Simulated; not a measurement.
**F_O (0) in a 80-atom cell of Al2O3 (R-3c)**

One charge state (0) of a substitutional impurity in Al2O3 (R-3c), run in a cell of 80 host atoms with 1 O taken out and 1 F put in.

Program: an electronic-structure code. Level of theory: plane-wave PAW DFT, PBEsol; relaxation and single points of a defect supercell. Results are calculated unless marked as measured.

### 1. The structure

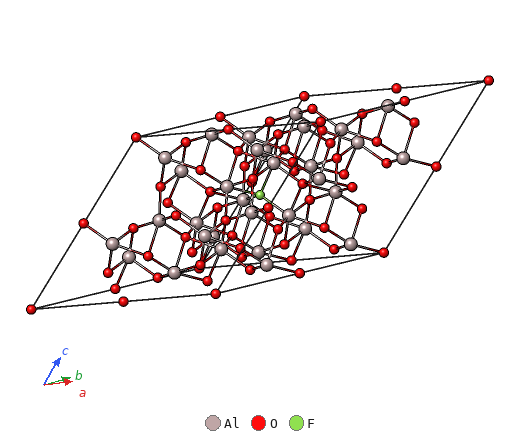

The cell as given, from a free direction (aluminium light grey, oxygen red, fluorine green). Bonds to atoms that aren't drawn are left out. Some periodic images of atoms are drawn too.

The cell holds 80 atoms: 32 Al, 47 O and 1 F. Cell: a = 10.278 Å, b = 10.278 Å, c = 10.278 Å, α = 55.3°, β = 55.3°, γ = 55.3°. It derives from Al2O3 (space group R-3c). Nearest the centre at fractional (0.625, 0.278, 0.472): F49 at 0.00 Å, Al2 at 1.86 Å, Al41 at 1.86 Å, Al53 at 1.97 Å, Al54 at 1.97 Å, O16 at 2.53 Å, O80 at 2.53 Å, O58 at 2.62 Å.

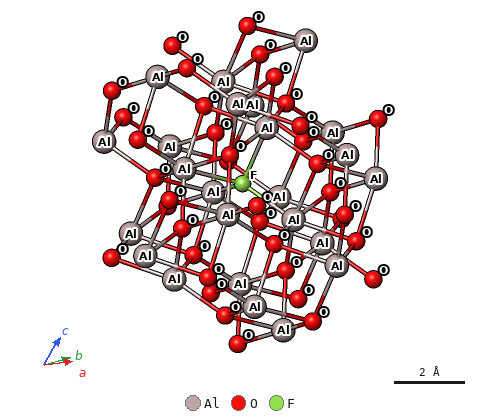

The atoms within 5 Å of the centre.

Coordinates:

```xyz
80
Lattice="4.7733 2.7559 8.6752 -4.7733 2.7559 8.6752 0.0000 -5.5117 8.6752" Properties=species:S:1:pos:R:3 pbc="T T T"
Al    0.0000    0.0000    8.4317
Al    0.0000    0.0000   11.0876
Al    0.0000    0.0000    1.9253
Al    0.0000    0.0000    4.5811
O     0.9268   -1.3779    5.4220
O     1.6567    0.1137    7.5908
O    -1.6567   -0.1137    5.4220
O     0.7299    1.4916    5.4220
O    -0.7299   -1.4916    7.5908
O    -0.9268    1.3779    7.5908
Al    0.0000   -2.7559   12.7694
Al    0.0000   -2.7559   15.4252
Al    0.0000   -2.7559    6.2629
Al    0.0000   -2.7559    8.9188
O     0.9268   -4.1338    9.7597
O     1.6567   -2.6422   11.9285
O    -1.6567   -2.8696    9.7597
O     0.7299   -1.2642    9.7597
O    -0.7299   -4.2475   11.9285
O    -0.9268   -1.3779   11.9285
Al   -2.3867    1.3779   12.7694
Al   -2.3867    1.3779   15.4252
Al   -2.3867    1.3779    6.2629
Al   -2.3867    1.3779    8.9188
O    -1.4598    0.0000    9.7597
O    -0.7299    1.4916   11.9285
O    -4.0434    1.2642    9.7597
O    -1.6567    2.8696    9.7597
O    -3.1166   -0.1137   11.9285
O    -3.3135    2.7559   11.9285
Al   -2.3867   -1.3779   17.1070
Al   -2.3867   -1.3779   19.7628
Al   -2.3867   -1.3779   10.6005
Al   -2.3867   -1.3779   13.2564
O    -1.4598   -2.7559   14.0973
O    -0.7299   -1.2642   16.2661
O    -4.0434   -1.4916   14.0973
O    -1.6567    0.1137   14.0973
O    -3.1166   -2.8696   16.2661
O    -3.3135    0.0000   16.2661
Al    2.3867    1.3779   12.7694
Al    2.3867    1.3779   15.4252
Al    2.3867    1.3779    6.2629
Al    2.3867    1.3779    8.9188
O     3.3135    0.0000    9.7597
O     4.0434    1.4916   11.9285
O     0.7299    1.2642    9.7597
O     3.1166    2.8696    9.7597
F     1.6567   -0.1137   11.9285
O     1.4598    2.7559   11.9285
Al    2.3867   -1.3779   17.1070
Al    2.3867   -1.3779   19.7628
Al    2.3867   -1.3779   10.6005
Al    2.3867   -1.3779   13.2564
O     3.3135   -2.7559   14.0973
O     4.0434   -1.2642   16.2661
O     0.7299   -1.4916   14.0973
O     3.1166    0.1137   14.0973
O     1.6567   -2.8696   16.2661
O     1.4598    0.0000   16.2661
Al    0.0000    2.7559   17.1070
Al    0.0000    2.7559   19.7628
Al    0.0000    2.7559   10.6005
Al    0.0000    2.7559   13.2564
O     0.9268    1.3779   14.0973
O     1.6567    2.8696   16.2661
O    -1.6567    2.6422   14.0973
O     0.7299    4.2475   14.0973
O    -0.7299    1.2642   16.2661
O    -0.9268    4.1338   16.2661
Al    0.0000    0.0000   21.4446
Al    0.0000    0.0000   24.1004
Al    0.0000    0.0000   14.9382
Al    0.0000    0.0000   17.5940
O     0.9268   -1.3779   18.4349
O     1.6567    0.1137   20.6037
O    -1.6567   -0.1137   18.4349
O     0.7299    1.4916   18.4349
O    -0.7299   -1.4916   20.6037
O    -0.9268    1.3779   20.6037
```

Screening for the image-charge correction: ε∞ = (3.29, 3.29, 3.26), ε0 = (9.66, 9.66, 11.75), from a response run on this crystal (DFPT, PBEsol) at that run's own cell.

The cell's shortest repeat is 9.5 Å.

Spin is on, and the cell's moment is fixed at 1 μB.

### 2. Relaxing the atoms, PBEsol

Each atom starts 0.05 Å or so off its site in a random direction: a symmetric start keeps its symmetry, and would miss off-centre moves and Jahn–Teller distortions. Forces are taken at one point at (¼, ¼, ¼). The electron count is odd, so at least one spin is unpaired; this run locks the moment at 1 μB.

q0_M1.relax/input.yaml reads:

```yaml
crystal:
  lattice:
    - [2.38665266, 1.37793456, 4.33762254]
    - [-2.38665266, 1.37793456, 4.33762254]
    - [0.0, -2.75586912, 4.33762254]
  atoms:
    - { symbol: Al, position: [0.6479532, 0.6479532, 0.6479532] }
    - { symbol: Al, position: [0.8520468, 0.8520468, 0.8520468] }
    - { symbol: Al, position: [0.1479532, 0.1479532, 0.1479532] }
    - { symbol: Al, position: [0.3520468, 0.3520468, 0.3520468] }
    - { symbol: O, position: [0.44416831, 0.05583169, 0.75] }
    - { symbol: O, position: [0.94416831, 0.25, 0.55583169] }
    - { symbol: O, position: [0.05583169, 0.75, 0.44416831] }
    - { symbol: O, position: [0.75, 0.44416831, 0.05583169] }
    - { symbol: O, position: [0.25, 0.55583169, 0.94416831] }
    - { symbol: O, position: [0.55583169, 0.94416831, 0.25] }
  supercell: [2, 2, 2]
  defects: [{ substitution: { at: 48, symbol: F } }]
basis:
  ecutwfc: 420
  xc_grid: 2
hamiltonian:
  xc: pbesol
  pseudopotentials: { kind: paw, paw: { folder: soft_1 }, xc_functional: pbe }
kpoints:
  mp_grid: { grid: [1, 1, 1], shift: [0.25, 0.25, 0.25] }
magnetization:
  spin_polarized: true
  initial_magnetization: 1
  spin_locking: { lock_magnetization: hard }
scf:
  occupations: { method: fixed }
  max_iter: 100
output:
  forces: true
  charged_corrections: { epsilon: [3.29, 3.29, 3.26], static_epsilon: [9.66, 9.66, 11.75] }
relax:
  f_tol: 0.02
  max_steps: 80
  random_displacement: { amplitude: 0.05, seed: 6393 }
checkpoint:
  write: "../q0_M1.relax.run"
  compress: false
  write_wavefunctions: true
  write_every: 100000
```

Started as:

```bash
> dft run input.yaml --threads 4 --pin off --max-ram 7536MiB --backend cpu --events-out ev --progress --plain --runs-dir out
```

Numbers of over 12 decimals in the logs are rounded to 6 here.

What it wrote:

```text
[... repeated set-up lines and file paths are left out, and long positions are rounded to six places ...]
Engine: dft, x86_64-unknown-linux-gnu
Pseudopotentials: kind: paw
Pseudopotential: Al, paw, valence charge 3, recommended cutoff 420 eV (normal), soft_1/Al.paw
Pseudopotential: O, paw, valence charge 6, recommended cutoff 420 eV (normal), soft_1/O.paw
Pseudopotential: F, paw, valence charge 7, recommended cutoff 420 eV (normal), soft_1/F.paw
Functional definition: PBEsol
  exchange = pbesol_x
  correlation = pbesol_c
Crystal: 80 atoms, lattice volume = 684.717 Å³
Basis set: ecut = 420 eV, 13355 PW (Γ), exchange–correlation on 144×144×144 points (8 copies of the dense FFT grid, shifted against one another)
Bands: 273, of which v1, the nominal top of the filled ones, is band 193 counted from 1 (192 counted from 0)
Symmetry: 1 space group operations
k-points: 1
Non-local potential: Al, projectors of the file, l = 0: 2, l = 1: 2, l = 2: 1
Non-local potential: O, projectors of the file, l = 0: 2, l = 1: 2, l = 2: 1
Non-local potential: F, projectors of the file, l = 0: 2, l = 1: 2, l = 2: 1
PAW form: soft (Blöchl's): semilocal exchange-correlation on the pseudo side does not see the compensation charge
PAW frozen core: Al, regenerated for the run's functional, and the local potential with it (the file was generated under x = pbe(κ = 0.804, μ = 0.219515), c = pbe(β = 0.066725))
PAW frozen core: O, regenerated for the run's functional, and the local potential with it (the file was generated under x = pbe(κ = 0.804, μ = 0.219515), c = pbe(β = 0.066725))
PAW frozen core: F, regenerated for the run's functional, and the local potential with it (the file was generated under x = pbe(κ = 0.804, μ = 0.219515), c = pbe(β = 0.066725))
PAW one-centre angular grid: Al, 110 points (default); XC on 64 Gauss nodes
PAW one-centre angular grid: O, 110 points (default); XC on 64 Gauss nodes
PAW one-centre angular grid: F, 110 points (default); XC on 64 Gauss nodes
Initial density: superposition of atomic densities (chi_scale 0.1, normalization cell, long waves kept (reshape's long-wave potential 0.27 eV rms))
Starting moments: Σ|m| = 1 μB on 80 of 80 sites
Initial wavefunctions: pseudopotential atomic-orbital guess
Functional: x = pbesol(κ = 0.804, μ = 0.123457), c = pbesol(β = 0.046)
SCF iter   1: F=—  HF=-44096.847494 eV  |F-HF|=—  |Δ(HF+E_count)|=         —  Δρ=6.34e-2 (↑6.29e-2 ↓6.34e-2)  dr2=1.13e2  dr2_m=2.32e-3  M=1.000 μB ∫|m|=1.000 μB  β_m=0.30  ethr=3.10e-3  ⟨swp⟩=5.0  Hψ=1650  notcnv=0  defer=150
preconditioner: auto → Resta (q_TF=auto, 2.479 Å⁻¹)  ε∞=3.3  [insulator: Δε(μ)=1.416 eV  Ē_g=18.384 eV  n_scr=174 (ndim 8)  ℏωp=27.8 eV  f_vac=0.000  ε∞_Penn≈3.3]
spin=Collinear: Resta preconditioning applied to the charge; magnetization (m = ρ↑ − ρ↓) channel mixes plain (no charge-response kernel on spin).
SCF iter   2: F=—  HF=-44072.338357 eV  |F-HF|=—  |Δ(HF+E_count)|=    2.45e1  Δρ=2.94e-2 (↑2.90e-2 ↓2.94e-2)  dr2=2.80e1  dr2_m=1.60e-3  M=1.000 μB ∫|m|=1.015 μB  β_m=0.43  ethr=3.10e-3  ⟨swp⟩=3.5  Hψ=974  notcnv=0  defer=156
SCF iter   3: F=—  HF=-44064.642668 eV  |F-HF|=—  |Δ(HF+E_count)|=    7.70e0  Δρ=1.31e-2 (↑1.29e-2 ↓1.31e-2)  dr2=2.80e0  dr2_m=3.87e-3  M=1.000 μB ∫|m|=1.013 μB  β_m=0.62  ethr=3.10e-3  ⟨swp⟩=3.0  Hψ=861  notcnv=0  defer=156
SCF iter   4: F=—  HF=-44064.025037 eV  |F-HF|=—  |Δ(HF+E_count)|=   6.18e-1  Δρ=4.70e-3 (↑4.70e-3 ↓4.45e-3)  dr2=3.38e-1  dr2_m=2.35e-3  M=1.000 μB ∫|m|=1.025 μB  β_m=0.57  ethr=7.27e-4  ⟨swp⟩=3.5  Hψ=870  notcnv=0  defer=157
SCF iter   5: F=—  HF=-44063.958516 eV  |F-HF|=—  |Δ(HF+E_count)|=   6.65e-2  Δρ=8.70e-4 (↑8.70e-4 ↓8.27e-4)  dr2=1.66e-2  dr2_m=4.08e-4  M=1.000 μB ∫|m|=1.030 μB  β_m=0.72  ethr=8.77e-5  ⟨swp⟩=2.5  Hψ=869  notcnv=0  defer=157
SCF iter   6: F=—  HF=-44063.962830 eV  |F-HF|=—  |Δ(HF+E_count)|=   4.31e-3  Δρ=2.83e-4 (↑2.83e-4 ↓2.33e-4)  dr2=1.06e-3  dr2_m=1.46e-5  M=1.000 μB ∫|m|=1.033 μB  β_m=0.84  ethr=4.31e-6  ⟨swp⟩=3.5  Hψ=873  notcnv=0  defer=157
SCF iter   7: F=—  HF=-44063.963676 eV  |F-HF|=—  |Δ(HF+E_count)|=   8.46e-4  Δρ=1.16e-4 (↑1.14e-4 ↓1.16e-4)  dr2=2.75e-4  dr2_m=5.68e-7  M=1.000 μB ∫|m|=1.033 μB  β_m=0.75  ethr=2.76e-7  ⟨swp⟩=2.0  Hψ=860  notcnv=0  defer=157
SCF iter   8: F=—  HF=-44063.963649 eV  |F-HF|=—  |Δ(HF+E_count)|=   2.75e-5  Δρ=3.42e-5 (↑3.35e-5 ↓3.42e-5)  dr2=2.50e-5  dr2_m=2.08e-7  M=1.000 μB ∫|m|=1.033 μB  β_m=0.79  ethr=7.15e-8  ⟨swp⟩=2.0  Hψ=771  notcnv=0  defer=157
SCF iter   9: F=-44063.963653 eV  HF=-44063.963653 eV  |F-HF|=1.78e-7  |Δ(HF+E_count)|=   3.76e-6  Δρ=7.14e-6 (↑7.05e-6 ↓7.14e-6)  dr2=1.35e-6  dr2_m=1.60e-8  M=1.000 μB ∫|m|=1.033 μB  ethr=2.60e-9  ⟨swp⟩=3.5  Hψ=1272  notcnv=0
SCF 1 converged in 9 iterations: F = -44063.963653 eV  dr2 = 1.35e-6
  greatest PAW one-centre occupation: 0.945 electrons in one spin orbital (limit 2), on the F atom at site 48 (counted from 0), in its partial waves of l = 0
relax step   1: F+E_penalty+E_count = -44063.96365252 eV  Δ(F+E_penalty+E_count) = +0.000e0 eV  max|allowed force component| = 2.408e0 eV/Å  Δτ_max = 0.0000 Å  (9 SCF iters, dr2 threshold 1.00e-5 eV, accepted)
[... the SCF cycles and remarks between the steps are left out from here to the last step ...]
relax step   2: F+E_penalty+E_count = -44065.43178404 eV  Δ(F+E_penalty+E_count) = -1.468e0 eV  max|allowed force component| = 1.312e0 eV/Å  Δτ_max = 0.0516 Å  (5 SCF iters, dr2 threshold 1.00e-4 eV, accepted)
relax step   3: F+E_penalty+E_count = -44066.46326317 eV  Δ(F+E_penalty+E_count) = -1.031e0 eV  max|allowed force component| = 2.382e-1 eV/Å  Δτ_max = 0.1551 Å  (7 SCF iters, dr2 threshold 1.00e-4 eV, accepted)
relax step   4: F+E_penalty+E_count = -44066.47717536 eV  Δ(F+E_penalty+E_count) = -1.391e-2 eV  max|allowed force component| = 4.571e-2 eV/Å  Δτ_max = 0.0427 Å  (5 SCF iters, dr2 threshold 3.55e-6 eV, accepted)
SCF iter   1: F=—  HF=-44066.477483 eV  |F-HF|=—  |Δ(HF+E_count)|=         —  Δρ=1.21e-4 (↑1.18e-4 ↓1.21e-4)  dr2=2.76e-4  dr2_m=1.22e-6  M=1.000 μB ∫|m|=1.021 μB  β_m=0.30  ethr=8.06e-7  ⟨swp⟩=5.0  Hψ=1073  notcnv=0  defer=157
SCF iter   2: F=—  HF=-44066.477432 eV  |F-HF|=—  |Δ(HF+E_count)|=   5.07e-5  Δρ=8.46e-5 (↑8.22e-5 ↓8.46e-5)  dr2=1.29e-4  dr2_m=6.87e-7  M=1.000 μB ∫|m|=1.021 μB  β_m=0.61  ethr=7.18e-8  ⟨swp⟩=2.0  Hψ=566  notcnv=0  defer=151
SCF iter   3: F=—  HF=-44066.477395 eV  |F-HF|=—  |Δ(HF+E_count)|=   3.72e-5  Δρ=1.56e-5 (↑1.50e-5 ↓1.56e-5)  dr2=4.53e-6  dr2_m=2.98e-8  M=1.000 μB ∫|m|=1.021 μB  β_m=0.60  ethr=3.35e-8  ⟨swp⟩=2.0  Hψ=778  notcnv=0  defer=148
SCF iter   4: F=—  HF=-44066.477863 eV  |F-HF|=—  |Δ(HF+E_count)|=   4.68e-4  Δρ=5.32e-6 (↑5.30e-6 ↓5.32e-6)  dr2=4.70e-7  dr2_m=6.72e-9  M=1.000 μB ∫|m|=1.021 μB  β_m=0.75  ethr=1.18e-9  ⟨swp⟩=2.0  Hψ=783  notcnv=0  defer=148
SCF iter   5: F=-44066.477863 eV  HF=-44066.477863 eV  |F-HF|=1.56e-8  |Δ(HF+E_count)|=   3.97e-8  Δρ=1.30e-6 (↑1.30e-6 ↓1.14e-6)  dr2=2.73e-8  dr2_m=2.65e-10  M=1.000 μB ∫|m|=1.021 μB  ethr=2.60e-11  ⟨swp⟩=3.5  Hψ=1469  notcnv=0
SCF 5 converged in 5 iterations: F = -44066.477863 eV  dr2 = 2.73e-8
relax step   5: F+E_penalty+E_count = -44066.47786327 eV  Δ(F+E_penalty+E_count) = -6.879e-4 eV  max|allowed force component| = 3.524e-3 eV/Å  Δτ_max = 0.0066 Å  (5 SCF iters, accepted)
NSCF: frozen V_eff on 1 k-points
the band table was solved once a step of the walk had ended and its energy, with any forces and stress, was formed, with the checks that follow a solve (2821 applications of the Hamiltonian). They found nothing against the state; [...]
SCF converged after 5 iterations
Magnetization: 1.0000 μB (193.0000 up, 192.0000 down)
Absolute magnetization: 1.0208 μB (∫|ρ↑−ρ↓|, with the PAW one-centre terms)
Spin contamination: 0.0001 ħ² per cell (⟨S²⟩ above its minimum at these occupations)
Per-site moments (μB) at R_I (Å): [(0.00381633, 0.761673), (0.00693192, 0.759543), (0.00361141, 0.766002), [... 77 left out ...]
Free energy (F): -44066.477863 eV
Harris-Foulkes:  -44066.477863 eV  (|F-HF|=1.56e-8)
Internal energy: -44066.477863 eV  (E = F + TS)
E sigma→0 (E₀):  -44066.477863 eV
Fermi energy:    13.657385 (↑ 13.657385, ↓ 7.457272) eV
--- Per-component energies (eV) ---
  E_band       = 434.640276
  E_kinetic    = 9128.521079
  E_local      = -15932.184270  (includes V_loc(G=0)·N_el)
  E_nonlocal   = 2863.035041
  E_hartree    = 6027.790470
  E_xc         = -4688.444893
  E_vxc        = -5425.808155  (∫ρ·V_xc dr)
  E_paw        = -22219.473173  (= ΣΔE_a)
  E_vpaw       = -2254.545940  (= ΣTr[D̂ρ^β])
  E_aug_tail   = 0.037883  (compensation charges beyond the density's cutoff)
  E_ewald      = -19248.073425
  E_core_change = 2.313425  (= ΣΔE_core)
  E_smearing   = -0.000000  (= −TS)
  E_closure    = 0.000000  (closes the sum)
  Σ components = -44066.477863   (vs F -44066.477863, Δ=0.00e0)
--- Forces (eV/Å), atoms counted from 1 ---
  atom   1  Al     0.00021635     0.00080489     0.00076342
  atom   2  Al     0.00067961     0.00152948    -0.00000159
  [... 13 atoms left out ...]
  atom  16  O     -0.00006769     0.00066464    -0.00040608
  [... 1 atom left out ...]
  atom  18  O      0.00023371    -0.00068649     0.00008551
  [... 22 atoms left out ...]
  atom  41  Al    -0.00092373     0.00189887     0.00014876
  [... 3 atoms left out ...]
  atom  45  O      0.00059792    -0.00036492     0.00051861
  [... 3 atoms left out ...]
  atom  49  F     -0.00109472    -0.00352426    -0.00073231
  [... 3 atoms left out ...]
  atom  53  Al    -0.00051125    -0.00055997    -0.00213630
  atom  54  Al     0.00013075     0.00083107     0.00130743
  [... 3 atoms left out ...]
  atom  58  O      0.00144595    -0.00056461     0.00120094
  [... 21 atoms left out ...]
  atom  80  O     -0.00054149     0.00034392    -0.00000625
  max |Σ_I F_I| component: 4.44e-5 eV/Å
--- Band table (eV) ---
  k-point 0 ↑: bands = ["-16.4165", "-11.5085", "-11.0042", "-10.6155", [... 265 left out ...] "20.4807", "20.5257", "20.6287", "20.6440"]
  k-point 0 ↓: bands = ["-16.3921", "-11.4932", "-10.9890", "-10.6008", [... 265 left out ...] "20.5174", "20.5619", "20.6635", "20.6817"]
--- Relaxed structure (5 steps of the walk, 5 accepted, 0 SCFs on fresh bases) ---
  F+E_penalty+E_count = -44066.47786327 eV   max|allowed force component| = 3.524e-3 eV/Å
  atoms:
    - { symbol: Al, position: [0.322856, 0.322903, 0.323099] }
    - { symbol: Al, position: [0.411826, 0.436122, 0.422245] }
    [... 13 atoms left out ...]
    - { symbol: O, position: [0.475676, 0.126926, 0.772549] }
    [... 1 atom left out ...]
    - { symbol: O, position: [0.376786, 0.223298, 0.528205] }
    [... 22 atoms left out ...]
    - { symbol: Al, position: [0.838100, 0.328892, 0.315039] }
    [... 3 atoms left out ...]
    - { symbol: O, position: [0.719634, 0.031700, 0.377846] }
    [... 3 atoms left out ...]
    - { symbol: F, position: [0.625010, 0.291701, 0.459395] }
    [... 3 atoms left out ...]
    - { symbol: Al, position: [0.569690, 0.062912, 0.581607] }
    - { symbol: Al, position: [0.680255, 0.169528, 0.688252] }
    [... 3 atoms left out ...]
    - { symbol: O, position: [0.873145, 0.222940, 0.527852] }
    [... 21 atoms left out ...]
    - { symbol: O, position: [0.774271, 0.978591, 0.624229] }
```

It took 2.1 min on 4 threads of Intel Xeon Platinum 8175M at 2.50GHz (Skylake/Cascade Lake), shared host; peak memory 2.3 GiB; 7.6 min of CPU time.

Step by step:

| step | energy less that of the first step (eV) | largest force component (eV/Å) |
| --- | --- | --- |
| 1 | 0.0000 | 2.4079 |
| 2 | -1.4681 | 1.3121 |
| 3 | -2.4996 | 0.2382 |
| 4 | -2.5135 | 0.0457 |
| 5 | -2.5142 | 0.0035 |

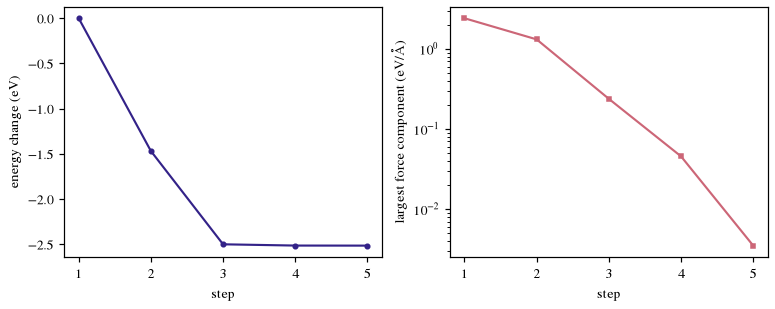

Energy and largest force along the relaxation.

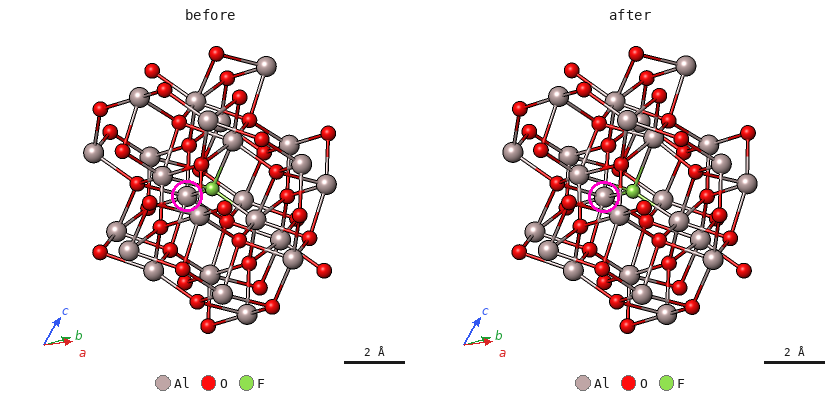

Before and after: the atoms that start within 5 Å of the centre. Al2, which moves most, is ringed if it is among them.

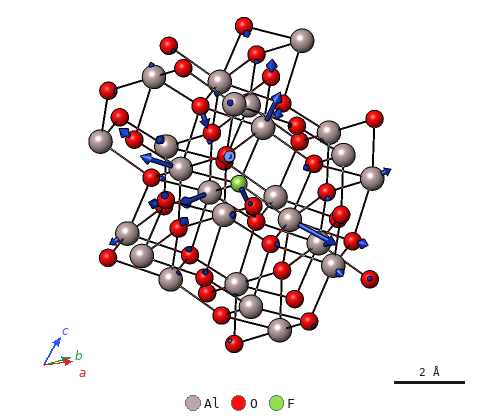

Displacements in the relaxation from the typed sites near the centre, exaggerated, the mean shift taken out; the longest in the cell stands for 0.14 Å.

The atoms that moved most (Å, from the sites as typed, ahead of the random displacement, the mean shift of all atoms taken out):

| atom | dx | dy | dz | length |
| --- | --- | --- | --- | --- |
| Al2 | -0.115 | 0.014 | -0.078 | 0.139 |
| Al41 | 0.045 | 0.106 | 0.078 | 0.139 |
| F49 | -0.064 | 0.112 | 0.000 | 0.129 |
| Al54 | 0.053 | -0.069 | 0.077 | 0.116 |
| Al53 | 0.034 | -0.080 | -0.077 | 0.116 |
| O16 | 0.009 | 0.049 | -0.008 | 0.051 |
| O80 | -0.047 | 0.016 | 0.008 | 0.051 |
| O55 | 0.024 | -0.038 | 0.019 | 0.049 |

The largest force component ends at 0.0035 eV/Å, within the tolerance of 0.02 eV/Å. The energy fell by 2.51 eV, counted from the randomly displaced start.

Neighbours of F49 at the end:

| atom | distance (Å) |
| --- | --- |
| Al41 | 1.938 |
| Al2 | 1.939 |
| Al53 | 2.186 |
| Al54 | 2.187 |
| O80 | 2.592 |
| O16 | 2.593 |
| O58 | 2.631 |
| O18 | 2.632 |
| O65 | 2.653 |
| O47 | 2.653 |

(Part 1 of 2 ends here.)

[Logs are printed without paths, hosts, clocks, repeated set-up lines and the standing remarks that a program may print on its own settings, such as how far it seeks lower states.]

[Hosts, paths, dates, database ids (printed as entryN), source tags and the programs' standing remarks are cut or masked in the printed files.]

[A defect's name tells the site on which it was built; relaxed atoms can leave that site.]

[For some hosts the program warned that the k-mesh of the response run may be too coarse for force constants and the static dielectric constant; such warnings are not shown here.]
